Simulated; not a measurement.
**Ionisation energy and size from Hf to Au**

Aim: how ionisation energy and size change along these elements, and how far this level of theory lands from NIST. Each species and its ion are run in their NIST ground configurations.

Program: a radial shooting solver on a logarithmic mesh, Libxc functionals. Level of theory: scalar-relativistic Kohn-Sham, SCAN, spin-unpolarised, spherical densities, finite nucleus. These are calculated values, not measurements, unless marked.

### Step 1. What is computed

- species: Hf, Ta, W, Re, Os, Ir, Pt, Au
- runs: 16, each species and its next ion

### Step 2. Hf, [Xe] 4f14 5d2 6s2

Input:

```text
Z 72
configuration [Xe] 4f14 5d2 6s2
relativity scalar-relativistic
functional scan,scan
spin unpolarised
nucleus finite rms 5.347 fm
c 137.035999084
```

### Step 3. Hf⁺, [Xe] 4f14 5d1 6s2

Settings, as their differences from step 2:

```diff
@@ -1,3 +1,3 @@
 Z 72
-configuration [Xe] 4f14 5d2 6s2
+configuration [Xe] 4f14 5d1 6s2
 relativity scalar-relativistic
```

### Step 4. Ta, [Xe] 4f14 5d3 6s2

Input:

```text
Z 73
configuration [Xe] 4f14 5d3 6s2
relativity scalar-relativistic
functional scan,scan
spin unpolarised
nucleus finite rms 5.3507 fm
c 137.035999084
```

### Step 5. Ta⁺, [Xe] 4f14 5d3 6s1

Settings, as their differences from step 4:

```diff
@@ -1,3 +1,3 @@
 Z 73
-configuration [Xe] 4f14 5d3 6s2
+configuration [Xe] 4f14 5d3 6s1
 relativity scalar-relativistic
```

### Step 6. W, [Xe] 4f14 5d4 6s2

Input:

```text
Z 74
configuration [Xe] 4f14 5d4 6s2
relativity scalar-relativistic
functional scan,scan
spin unpolarised
nucleus finite rms 5.3658 fm
c 137.035999084
```

### Step 7. W⁺, [Xe] 4f14 5d4 6s1

Settings, as their differences from step 6:

```diff
@@ -1,3 +1,3 @@
 Z 74
-configuration [Xe] 4f14 5d4 6s2
+configuration [Xe] 4f14 5d4 6s1
 relativity scalar-relativistic
```

### Step 8. Re, [Xe] 4f14 5d5 6s2

Input:

```text
Z 75
configuration [Xe] 4f14 5d5 6s2
relativity scalar-relativistic
functional scan,scan
spin unpolarised
nucleus finite rms 5.3698 fm
c 137.035999084
```

### Step 9. Re⁺, [Xe] 4f14 5d5 6s1

Settings, as their differences from step 8:

```diff
@@ -1,3 +1,3 @@
 Z 75
-configuration [Xe] 4f14 5d5 6s2
+configuration [Xe] 4f14 5d5 6s1
 relativity scalar-relativistic
```

### Step 10. Os, [Xe] 4f14 5d6 6s2

Input:

```text
Z 76
configuration [Xe] 4f14 5d6 6s2
relativity scalar-relativistic
functional scan,scan
spin unpolarised
nucleus finite rms 5.4126 fm
c 137.035999084
```

### Step 11. Os⁺, [Xe] 4f14 5d6 6s1

Settings, as their differences from step 10:

```diff
@@ -1,3 +1,3 @@
 Z 76
-configuration [Xe] 4f14 5d6 6s2
+configuration [Xe] 4f14 5d6 6s1
 relativity scalar-relativistic
```

### Step 12. Ir, [Xe] 4f14 5d7 6s2

Input:

```text
Z 77
configuration [Xe] 4f14 5d7 6s2
relativity scalar-relativistic
functional scan,scan
spin unpolarised
nucleus finite rms 5.4032 fm
c 137.035999084
```

### Step 13. Ir⁺, [Xe] 4f14 5d7 6s1

Settings, as their differences from step 12:

```diff
@@ -1,3 +1,3 @@
 Z 77
-configuration [Xe] 4f14 5d7 6s2
+configuration [Xe] 4f14 5d7 6s1
 relativity scalar-relativistic
```

### Step 14. Pt, [Xe] 4f14 5d9 6s1

Input:

```text
Z 78
configuration [Xe] 4f14 5d9 6s1
relativity scalar-relativistic
functional scan,scan
spin unpolarised
nucleus finite rms 5.427 fm
c 137.035999084
```

### Step 15. Pt⁺, [Xe] 4f14 5d9

Settings, as their differences from step 14:

```diff
@@ -1,3 +1,3 @@
 Z 78
-configuration [Xe] 4f14 5d9 6s1
+configuration [Xe] 4f14 5d9
 relativity scalar-relativistic
```

### Step 16. Au, [Xe] 4f14 5d10 6s1

Input:

```text
Z 79
configuration [Xe] 4f14 5d10 6s1
relativity scalar-relativistic
functional scan,scan
spin unpolarised
nucleus finite rms 5.4371 fm
c 137.035999084
```

### Step 17. Au⁺, [Xe] 4f14 5d10

Settings, as their differences from step 16:

```diff
@@ -1,3 +1,3 @@
 Z 79
-configuration [Xe] 4f14 5d10 6s1
+configuration [Xe] 4f14 5d10
 relativity scalar-relativistic
```

Q: Predict the outcome of this session. Wanted: for each run, species; configuration; Δ-SCF; NIST; −ε(HOMO); its level; widest level; its <r>.

As calculated:

```csv
species,configuration,Δ-SCF (eV),NIST (eV),−ε(HOMO) (eV),its level,widest level,its <r> (bohr)
Hf,[Xe] 4f14 5d2 6s2,6.459,6.825 (exp.),2.630,5d,6s,3.40
Ta,[Xe] 4f14 5d3 6s2,8.803,7.550 (exp.),3.554,5d,6s,3.23
W,[Xe] 4f14 5d4 6s2,9.308,7.864 (exp.),4.468,5d,6s,3.10
Re,[Xe] 4f14 5d5 6s2,9.754,7.834 (exp.),5.386,5d,6s,2.98
Os,[Xe] 4f14 5d6 6s2,10.115,8.438 (exp.),6.311,5d,6s,2.89
Ir,[Xe] 4f14 5d7 6s2,10.413,8.967 (exp.),6.939,6s,6s,2.82
Pt,[Xe] 4f14 5d9 6s1,9.286,8.959 (exp.),5.940,6s,6s,2.86
Au,[Xe] 4f14 5d10 6s1,9.447,9.226 (exp.),5.995,6s,6s,2.80
```

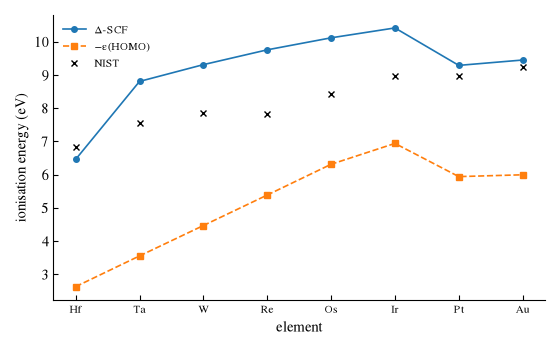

Computed and tabulated ionisation energies along the set.

In words: Reference values: NIST Atomic Spectra Database (exp. measured, semi-emp. semi-empirical, theory a theoretical value adopted there). By these runs, which need not match the measured order, Ir holds its electron most tightly (10.413 eV) and Hf least (6.459 eV); the widest outer orbital is the 6s of Hf. The Δ-SCF values miss the measured or semi-empirical entries by +12.0 % in the signed mean; the largest miss is +24.5 % (Re). For Hf, Ta, W, Re, Os the highest level isn't the widest one, so −ε(HOMO) and <r> belong to different orbitals, and Δ-SCF follows the ion's typed configuration. Spin polarisation and multiplet splitting are left out, so open shells lie too high by an amount that depends on their filling. Spin-orbit splitting is averaged out at the scalar-relativistic level.

**Sources of the measured values.**

From NIST Atomic Spectra Database: ionisation energy of Hf 6.82507 eV; ionisation energy of Ta 7.54957 eV; ionisation energy of W 7.86403 eV; ionisation energy of Re 7.83352 eV; ionisation energy of Os 8.43823 eV; ionisation energy of Ir 8.96702 eV; ionisation energy of Pt 8.95883 eV; ionisation energy of Au 9.22555 eV.

Run times: 16 timed runs behind this took 0.12 to 0.22 s of wall time each (median 0.14 s), on one thread (processor not recorded).
